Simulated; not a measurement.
## Molecular dynamics of C3H5F2Ga (part 1 of 2)

- system: C3H5F2Ga, SMILES C=C[CH2][Ga]([F])[F]
- method: RKS revPBE-d4/6-31G*

The geometry comes from this level: PBE0-D4/def2-TZVP. Figures and captions count atoms from 1; the log counts them from 0 in places.

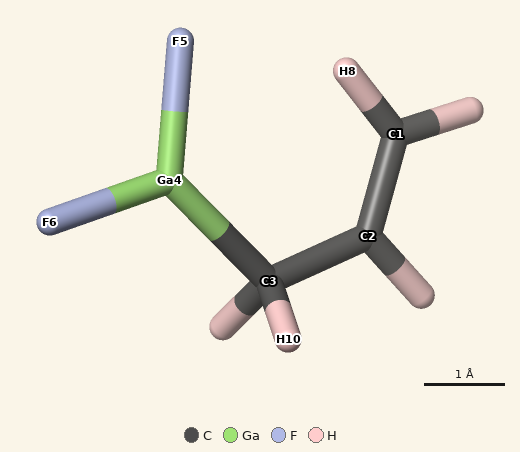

Fig. 1: The starting structure (stick view, seen at a tilt; atoms are numbered from 1 in the order of the input). Sticks mark near contacts. Bond lengths as drawn: C–C 1.33 to 1.49 Å, C–Ga 1.95 Å, C–H 1.08 to 1.10 Å and F–Ga 1.75 Å.

Key numbers

| quantity | value |
| --- | --- |
| outcome | finished |
| mean temperature over the second half | 613 K |
| trajectory | 20 steps, 40 fs |
| ensemble | nvt_nose_hoover |
| temperature in the input | 1000 K |
| time step | 2 fs |
| potential energy (last step) | −60991.7136 eV |
| mean-field energy (last step) | −60991.0221 eV |
| dispersion energy (last step) | −0.6915 eV |
| SCF solution under orbital rotations (last step) | stable |
| largest force (length of the vector) (last step) | 3.333 eV/Å |
| dipole moment (last step) | 3.40 D |
| hardware | 4 threads of Arm Neoverse V2, 23 GiB of memory available, shared host |
| wall time | 28 s (CPU time 1.7 min) |
| peak memory | 0.18 GiB |

So short a trajectory is not equilibrated. The temperature stays far from the 1000 K of the thermostat over the second half: the run isn't equilibrated.

Input file
```yaml
crystal:
  periodic: [false, false, false]
  atoms:
    - {symbol: C, position_ang: [-0.336877, -0.478981, -1.607223]}
    - {symbol: C, position_ang: [-0.277764, -1.097751, -0.436718]}
    - {symbol: C, position_ang: [0.049353, -0.486032, 0.886435]}
    - {symbol: Ga, position_ang: [0.428539, 1.425209, 0.908702]}
    - {symbol: F, position_ang: [0.440459, 2.541402, -0.437218]}
    - {symbol: F, position_ang: [0.820189, 2.266818, 2.390300]}
    - {symbol: H, position_ang: [-0.585242, -1.024336, -2.510068]}
    - {symbol: H, position_ang: [-0.142525, 0.584625, -1.714316]}
    - {symbol: H, position_ang: [-0.485001, -2.166814, -0.404166]}
    - {symbol: H, position_ang: [0.918722, -0.976049, 1.340852]}
    - {symbol: H, position_ang: [-0.764354, -0.645089, 1.604018]}
basis:
  gaussian: {orbitals: "6-31G*"}
hamiltonian: {xc: {name: revPBE}, dispersion: d4}
md: {timestep: 2 fs, n_steps: 20, ensemble: nvt_nose_hoover, temperature: 1000, initial_velocities: maxwell_boltzmann, seed: 27}
```

Command:
```bash
dft run in.yaml --threads 4 --pin off --events-out ev --progress --plain --max-ram 11315MiB
```

Log
```
Functional definition: revPBE
  name "revPBE"
  cite "Zhang & Yang, Phys. Rev. Lett. 80, 890 (1998) doi:10.1103/PhysRevLett.80.890"
  cite "Perdew, Burke & Ernzerhof, Phys. Rev. Lett. 77, 3865 (1996) doi:10.1103/PhysRevLett.77.3865"
  parameter kappa = 1.245
  parameter beta = 0.06672455060314922
  exchange = pbe_x(kappa = kappa, mu = beta*pi^2/3)
  correlation = pbe_c(beta = beta)
1361 factors; their error is unknown
mean field evaluation 1: about -60979.9201 eV, gradient 7.7e1 eV
mean field evaluation 2: about -60952.4694 eV, gradient 1.5e2 eV
mean field evaluation 4: about -60991.6812 eV, gradient 7.8e0 eV
mean field evaluation 8: about -60991.8108 eV, gradient 6.2e-2 eV
mean field evaluation 16: about -60991.7287 eV, gradient 2.2e-4 eV
mean field -60991.72867991 eV, -2241.4046873080 hartree, gradient 1.3e-5 eV, S^2 0.000000; 0 other end points of the search recorded, 0 dependent functions left out
the calculation of the forces begins
reference -60991.72874553 eV, -2241.4046897197 hartree; 36, 36 occupied and 84, 84 virtual orbitals, 1361 factors
md step     0: t =     0.00 fs  T =  1000.0 K  F+E_penalty+E_count = -60992.42958981 eV  E_kin = 1.163340 eV  conserved = -60991.26624982 eV  (31 SCF iters)
these checks for a lower state are left out or cut short: starts, cluster_reference, orbital_swaps, neighbouring_geometries, increment
1361 factors; their error is unknown
mean field -60991.51257929 eV, -2241.3967457569 hartree, gradient 9.9e-6 eV, S^2 0.000000; 0 other end points of the search recorded, 0 dependent functions left out
[... from here on the field's lines of each further geometry are left out, up to the last ...]
md step     1: t =     2.00 fs  T =   855.1 K  F+E_penalty+E_count = -60992.20998166 eV  E_kin = 0.994789 eV  conserved = -60991.21520738 eV  (32 SCF iters, 7 dispersion substeps)
md step     2: t =     4.00 fs  T =   675.5 K  F+E_penalty+E_count = -60992.00769914 eV  E_kin = 0.785805 eV  conserved = -60991.22202245 eV  (33 SCF iters, 7 dispersion substeps)
md step     3: t =     6.00 fs  T =   551.4 K  F+E_penalty+E_count = -60991.86477046 eV  E_kin = 0.641430 eV  conserved = -60991.22374020 eV  (32 SCF iters, 7 dispersion substeps)
md step     4: t =     8.00 fs  T =   468.2 K  F+E_penalty+E_count = -60991.74832400 eV  E_kin = 0.544670 eV  conserved = -60991.20449087 eV  (33 SCF iters, 7 dispersion substeps)
md step     5: t =    10.00 fs  T =   572.4 K  F+E_penalty+E_count = -60991.90482722 eV  E_kin = 0.665890 eV  conserved = -60991.24047633 eV  (32 SCF iters, 7 dispersion substeps)
md step     6: t =    12.00 fs  T =   646.9 K  F+E_penalty+E_count = -60991.97448672 eV  E_kin = 0.752542 eV  conserved = -60991.22455150 eV  (32 SCF iters, 7 dispersion substeps)
md step     7: t =    14.00 fs  T =   657.6 K  F+E_penalty+E_count = -60991.98497584 eV  E_kin = 0.764974 eV  conserved = -60991.22396919 eV  (33 SCF iters, 7 dispersion substeps)
md step     8: t =    16.00 fs  T =   705.1 K  F+E_penalty+E_count = -60992.03935251 eV  E_kin = 0.820248 eV  conserved = -60991.22471238 eV  (33 SCF iters, 7 dispersion substeps)
md step     9: t =    18.00 fs  T =   722.7 K  F+E_penalty+E_count = -60992.07139274 eV  E_kin = 0.840692 eV  conserved = -60991.23823050 eV  (33 SCF iters, 7 dispersion substeps)
md step    10: t =    20.00 fs  T =   684.4 K  F+E_penalty+E_count = -60992.00211683 eV  E_kin = 0.796239 eV  conserved = -60991.21549351 eV  (33 SCF iters, 7 dispersion substeps)
md step    11: t =    22.00 fs  T =   677.7 K  F+E_penalty+E_count = -60992.00028172 eV  E_kin = 0.788347 eV  conserved = -60991.22377615 eV  (33 SCF iters, 7 dispersion substeps)
md step    12: t =    24.00 fs  T =   615.6 K  F+E_penalty+E_count = -60991.92393683 eV  E_kin = 0.716191 eV  conserved = -60991.22190588 eV  (33 SCF iters, 7 dispersion substeps)
md step    13: t =    26.00 fs  T =   582.0 K  F+E_penalty+E_count = -60991.86799296 eV  E_kin = 0.677040 eV  conserved = -60991.20748367 eV  (33 SCF iters, 7 dispersion substeps)
md step    14: t =    28.00 fs  T =   652.9 K  F+E_penalty+E_count = -60991.97122317 eV  E_kin = 0.759493 eV  conserved = -60991.23095550 eV  (33 SCF iters, 7 dispersion substeps)
md step    15: t =    30.00 fs  T =   671.3 K  F+E_penalty+E_count = -60991.97361053 eV  E_kin = 0.780924 eV  conserved = -60991.21503307 eV  (33 SCF iters, 7 dispersion substeps)
md step    16: t =    32.00 fs  T =   708.7 K  F+E_penalty+E_count = -60992.02819020 eV  E_kin = 0.824444 eV  conserved = -60991.22957350 eV  (33 SCF iters, 7 dispersion substeps)
md step    17: t =    34.00 fs  T =   670.5 K  F+E_penalty+E_count = -60991.98289991 eV  E_kin = 0.780037 eV  conserved = -60991.23238039 eV  (32 SCF iters, 7 dispersion substeps)
md step    18: t =    36.00 fs  T =   525.9 K  F+E_penalty+E_count = -60991.78513090 eV  E_kin = 0.611837 eV  conserved = -60991.20621883 eV  (55 SCF iters, 7 dispersion substeps)
md step    19: t =    38.00 fs  T =   494.4 K  F+E_penalty+E_count = -60991.76274552 eV  E_kin = 0.575192 eV  conserved = -60991.22362675 eV  (33 SCF iters, 7 dispersion substeps)
the calculation of the forces begins
reference -60991.02207606 eV, -2241.3787200955 hartree; 36, 36 occupied and 84, 84 virtual orbitals, 1361 factors
1361 factors; their error is unknown
mean field evaluation 192: about -60988.4756 eV, gradient 3.5e1 eV
mean field -60991.02200996 eV, -2241.3787176663 hartree, gradient 3.1e-5 eV, S^2 0.000000; 1 other end points of the search recorded, 0 dependent functions left out
the calculation of the forces begins
reference -60991.02207606 eV, -2241.3787200955 hartree; 36, 36 occupied and 84, 84 virtual orbitals, 1361 factors
md step    20: t =    40.00 fs  T =   458.0 K  F+E_penalty+E_count = -60991.71352120 eV  E_kin = 0.532778 eV  conserved = -60991.21999931 eV  (33 SCF iters, 7 dispersion substeps)
```

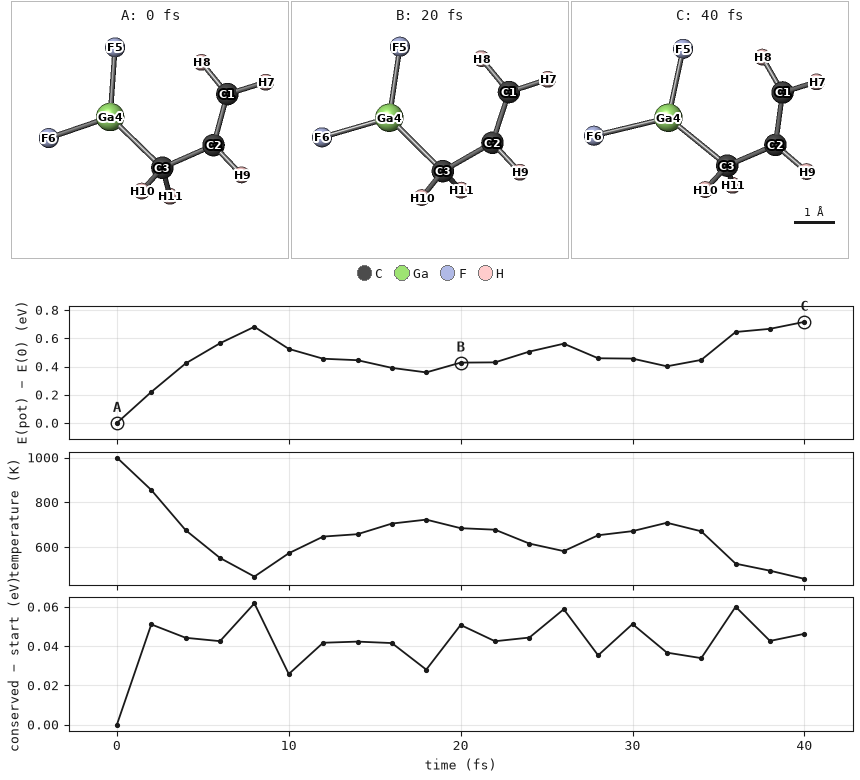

Fig. 2: Frames of the molecular dynamics (ball-and-stick, seen at a tilt) above the curves, on which the letters mark them. The trajectory kept here has 21 frames over 40 fs. The temperature starts at 1000 K, ranges from 458 to 1000 K and averages 613 K over the second half. The potential energy ends 0.716 eV above its first value. The conserved quantity stays within 0.062 eV. After an unweighted best fit of the last frame on the first, the root-mean-square displacement is 0.29 Å, and F6 has moved furthest (0.63 Å).

```
Total energy: -60991.71358730 eV, -2241.4041326650 hartree
Atom 0 at     0.042319    -0.522161    -1.660275 Å, force    -0.295330    -0.311204    -0.721737 eV/Å
Atom 1 at    -0.241690    -1.148032    -0.503340 Å, force    -0.153467     3.320088    -0.247431 eV/Å
Atom 2 at    -0.247028    -0.417488     0.822852 Å, force     2.623637    -0.529735    -0.323477 eV/Å
Atom 3 at     0.328147     1.460611     0.960315 Å, force     1.615993     0.842810     1.005767 eV/Å
Atom 4 at     0.240326     2.448749    -0.505616 Å, force     0.005565     0.497382     0.020657 eV/Å
Atom 5 at     1.304444     2.231893     2.414317 Å, force    -1.375249    -0.929854    -1.841476 eV/Å
Atom 6 at     0.097800    -1.142882    -2.543520 Å, force    -0.085900    -0.334485    -0.608246 eV/Å
Atom 7 at     0.114337     0.551510    -1.898835 Å, force     0.377377    -0.175839     0.786700 eV/Å
Atom 8 at    -0.576529    -2.146580    -0.541187 Å, force    -0.079139    -1.692628     0.292122 eV/Å
Atom 9 at     0.618205    -0.890812     1.375793 Å, force    -1.000201     0.152619     0.478608 eV/Å
Atom 10 at    -1.139762    -0.346202     1.374105 Å, force    -1.633286    -0.839154     1.158512 eV/Å
Dipole moment:    -0.351624    -0.613695    -0.034884 e Å
```

Trajectory as extended XYZ (Å, eV, eV/Å), 21 frames, from step=0 to step=20
```
11
Properties=species:S:1:pos:R:3:forces:R:3 step=0 time_fs=0.0 energy=-60992.42959 temperature=1000.0
C    -0.3369   -0.4790   -1.6072   -0.0303   0.3949  -0.7022
C    -0.2778   -1.0978   -0.4367    0.0188  -0.3275   0.5442
C     0.0494   -0.4860    0.8864   -0.0003  -0.0585   0.0613
Ga    0.4285    1.4252    0.9087   -0.0691  -0.3636   0.0294
F     0.4405    2.5414   -0.4372   -0.0051   0.4055  -0.5562
F     0.8202    2.2668    2.3903    0.1460   0.3119   0.5489
H    -0.5852   -1.0243   -2.5101   -0.0890  -0.1673  -0.3579
H    -0.1425    0.5846   -1.7143    0.0603   0.3401  -0.0453
H    -0.4850   -2.1668   -0.4042   -0.0688  -0.3872   0.0484
H     0.9187   -0.9760    1.3409    0.3258  -0.1349   0.1665
H    -0.7644   -0.6451    1.6040   -0.2883  -0.0135   0.2628
11
Properties=species:S:1:pos:R:3:forces:R:3 step=1 time_fs=2.0 energy=-60992.20998 temperature=855.1
C    -0.3174   -0.4738   -1.6266    0.2699   0.6945   1.1505
C    -0.2602   -1.0949   -0.4423   -0.8120  -0.9970   0.4508
C     0.0379   -0.4905    0.8883   -1.3542   0.0708   1.5011
Ga    0.4241    1.4314    0.9173   -0.1815  -0.9760  -0.7468
F     0.4313    2.5369   -0.4426   -0.0381   0.3555  -0.4957
F     0.8386    2.2507    2.3699    0.3425   0.7450   1.2753
H    -0.5759   -1.0901   -2.4303   -0.4265  -0.7365  -1.8347
H    -0.1519    0.5972   -1.7796    0.1194  -0.0232   0.0189
H    -0.5592   -2.1906   -0.4184    0.4721   0.9222   0.0188
H     0.8481   -1.0071    1.3921    0.8665  -0.2159   0.1653
H    -0.7898   -0.6217    1.7150    0.7420   0.1607  -1.5035
11
Properties=species:S:1:pos:R:3:forces:R:3 step=2 time_fs=4.0 energy=-60992.00770 temperature=675.5
C    -0.2971   -0.4663   -1.6424   -0.2682  -0.8923   0.3000
C    -0.2453   -1.0952   -0.4464   -1.3014  -0.6199   0.2497
C     0.0222   -0.4947    0.8950   -0.6845  -0.0930   2.2031
Ga    0.4195    1.4371    0.9256   -0.3279  -1.5292  -1.5422
F     0.4222    2.5332   -0.4490   -0.0620   0.2832  -0.4041
F     0.8577    2.2361    2.3522    0.5692   1.1676   1.9869
H    -0.5829   -1.1841   -2.4209    0.0806   0.6650  -0.6077
H    -0.1567    0.6089   -1.8442    0.1678  -0.3745   0.1058
H    -0.6154   -2.1790   -0.4318    0.7611   1.0831   0.0325
H     0.8106   -1.0464    1.4496    0.4643   0.2407  -0.3487
H    -0.7869   -0.5922    1.7683    0.6010   0.0693  -1.9754
11
Properties=species:S:1:pos:R:3:forces:R:3 step=3 time_fs=6.0 energy=-60991.86477 temperature=551.4
C    -0.2776   -0.4617   -1.6571   -0.7182  -2.3292  -0.1756
C    -0.2346   -1.0975   -0.4496   -1.2041   0.8496   0.0013
C     0.0042   -0.4993    0.9088    0.7311  -0.1464   1.5770
Ga    0.4147    1.4419    0.9329   -0.4703  -1.9413  -2.2610
F     0.4128    2.5300   -0.4561   -0.0761   0.1964  -0.2836
F     0.8780    2.2238    2.3385    0.7928   1.5243   2.5795
H    -0.5867   -1.2526   -2.4347    0.4870   1.7554   0.3007
H    -0.1551    0.6063   -1.9047    0.2458  -0.4051   0.1999
H    -0.6424   -2.1260   -0.4441    0.5466   0.0119   0.0587
H     0.7909   -1.0765    1.4938    0.0833   0.6342  -0.7704
H    -0.7609   -0.5601    1.7460   -0.4179  -0.1497  -1.2264
11
Properties=species:S:1:pos:R:3:forces:R:3 step=4 time_fs=8.0 energy=-60991.74832 temperature=468.2
C    -0.2604   -0.4646   -1.6724   -0.7141  -2.5051   0.3094
C    -0.2278   -1.0971   -0.4529   -0.6879   2.5608  -0.1406
C    -0.0114   -0.5043    0.9276    2.5352   0.1096  -0.7149
Ga    0.4097    1.4457    0.9391   -0.5922  -2.1437  -2.7546
F     0.4034    2.5272   -0.4639   -0.0814   0.1017  -0.1424
F     0.8999    2.2147    2.3300    0.9677   1.7451   2.9282
H    -0.5720   -1.2539   -2.4370    0.4304   1.5337   0.1656
H    -0.1440    0.5881   -1.9576    0.3330  -0.1730   0.2945
H    -0.6485   -2.0725   -0.4541    0.0090  -1.4777   0.0683
H     0.7743   -1.0824    1.5085    0.0680   0.6181  -0.6872
H    -0.7508   -0.5336    1.6767   -2.2678  -0.3695   0.6739
```
